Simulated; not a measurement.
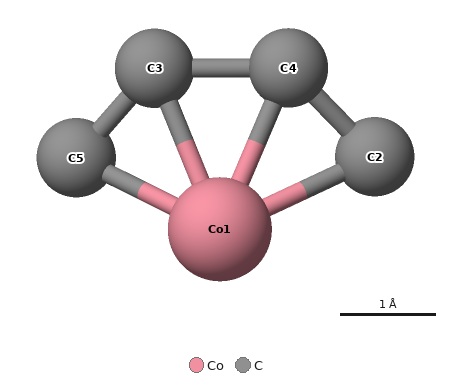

The input geometry (ball-and-stick view, seen on its broad side; atoms are numbered from 1 in the order of the input). Sticks mark near contacts. Bond lengths as drawn: C–C 1.34 to 1.42 Å and C–Co 1.85 to 1.87 Å.

C4Co (charge −1): single-point calculation

- system: C4Co, charge −1
- method: RKS PBE0-D4/def2-TZVPD

The geometry comes from this level: r2SCAN-D4/def2-SVPD.

## Input file
```yaml
crystal:
  periodic: [false, false, false]
  atoms:
    - {symbol: Co, position_ang: [-1.008507, -0.101334, 0.251830]}
    - {symbol: C, position_ang: [0.059867, -1.618778, 0.048532]}
    - {symbol: C, position_ang: [0.577443, 0.832117, 0.019785]}
    - {symbol: C, position_ang: [0.792616, -0.531768, 0.337560]}
    - {symbol: C, position_ang: [-0.421419, 1.419762, -0.657717]}
basis:
  gaussian: {orbitals: def2-TZVPD, initial_orbitals: start.molden}
total_charge: -1
hamiltonian: {xc: pbe0, dispersion: d4}
scf: {omitted_lower_state_checks: [starts]}
output: {orbitals: {seedname: orbitals}}
```

Hardware: 4 threads of Arm Neoverse N1, 77 GiB of memory available, shared host.

Command:
```bash
dft run in.yaml --threads 4 --pin off --events-out ev --progress --plain --max-ram 8704MiB
```

## What the program printed
```
Functional definition: PBE0
  name "PBE0"
  cite "Adamo & Barone, J. Chem. Phys. 110, 6158 (1999) doi:10.1063/1.478522"
  cite "Perdew, Burke & Ernzerhof, Phys. Rev. Lett. 77, 3865 (1996) doi:10.1103/PhysRevLett.77.3865"
  parent pbe
  parameter a = 0.25
  parameter kappa = 0.804
  parameter beta = 0.06672455060314922
  exchange = (1 - a)*pbe_x(kappa = kappa, mu = beta*pi^2/3) + a*exact_x
  correlation = pbe_c(beta = beta)
these checks for a lower state are left out or cut short: starts
1261 factors; their error is unknown
mean field evaluation 1: about -41755.5176 eV, gradient 1.2e2 eV
mean field evaluation 2: about -41758.1727 eV, gradient 3.4e0 eV
mean field evaluation 4: about -41758.2792 eV, gradient 8.2e-3 eV
mean field evaluation 8: about -41758.4660 eV, gradient 2.5e-5 eV
mean field -41758.46601940 eV, -1534.5953213079 hartree, gradient 2.5e-5 eV, S^2 0.000000; 0 other end points of the search recorded, 0 dependent functions left out
reference -41758.46605015 eV, -1534.5953224381 hartree; 26, 26 occupied and 170, 170 virtual orbitals, 1261 factors
Total energy: -41758.60331039 eV, -1534.6003666591 hartree
Checks for a lower state left out: starts
```

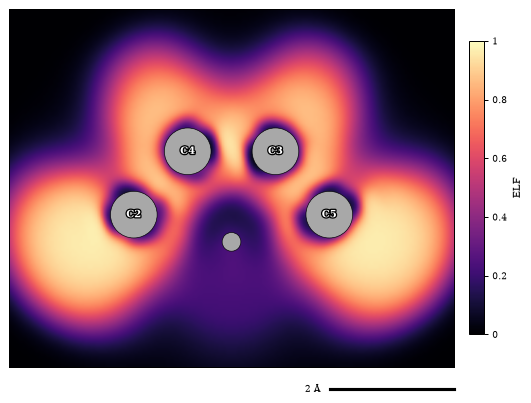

ELF on the plane of atoms C4, C3 and C5. Grey discs, where drawn, cover atomic cores. Atoms in the plane: C. C–C (1.34 Å): the ELF peaks at about 0.85 between the atoms (a multiple bond by its length, whose ELF region spreads away from the axis).

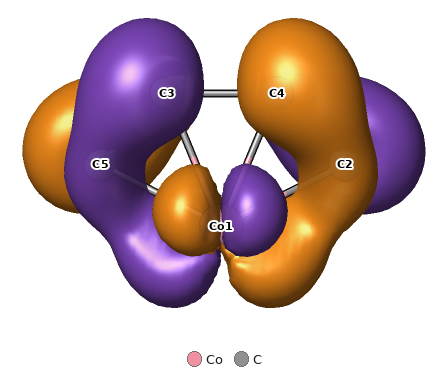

The HOMO at ±0.1 Å⁻³ᐟ² (orange and purple are the two phases), seen face on. It lies mainly on Co1 (45 %), C2 (15 %), C5 (15 %), C3 (10 %) and C4 (10 %). Its energy is −0.48 eV.

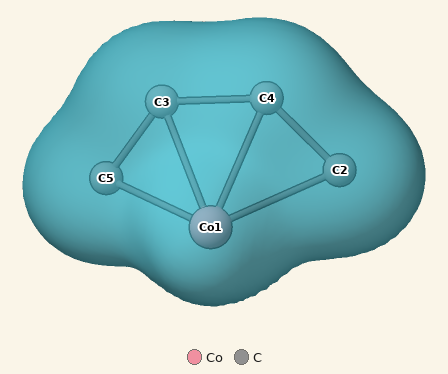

Isosurface of the electron density at 0.2 e/Å³ (cyan), seen at a tilt. At this value the surface is in one piece. On the grid the lowest density along these lines, outside the cores, is 2.2 e/Å³ (C–C, 1.34 Å), 0.9 e/Å³ (C–Co, 1.85 Å) and 1.8 e/Å³ (C–C, 1.42 Å).

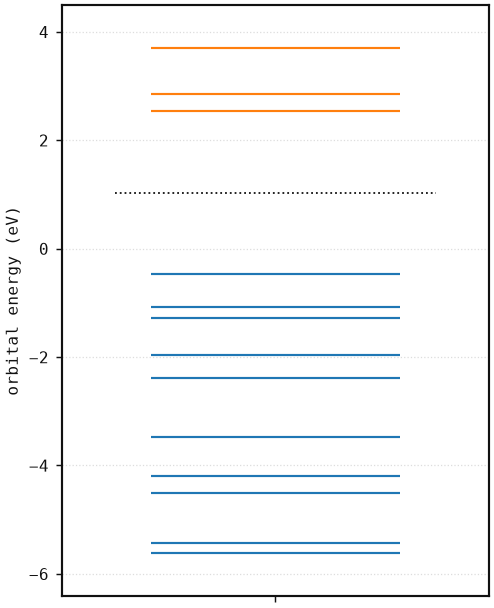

Orbital energies near the frontier; the dotted line parts filled from empty levels, and levels within 0.02 eV of each other stand side by side. Highest filled −0.48 eV, lowest empty 2.53 eV, 3.01 eV apart.

## Summary

| quantity | value |
| --- | --- |
| outcome | converged |
| total energy | −41758.6033 eV |
| mean-field energy | −41758.4661 eV |
| dispersion energy | −0.1373 eV |
| SCF solution under orbital rotations | stable |
| HOMO | −0.48 eV |
| LUMO | 2.53 eV |
| wall time | 5.5 s (CPU time 19 s) |
| peak memory | 0.45 GiB |
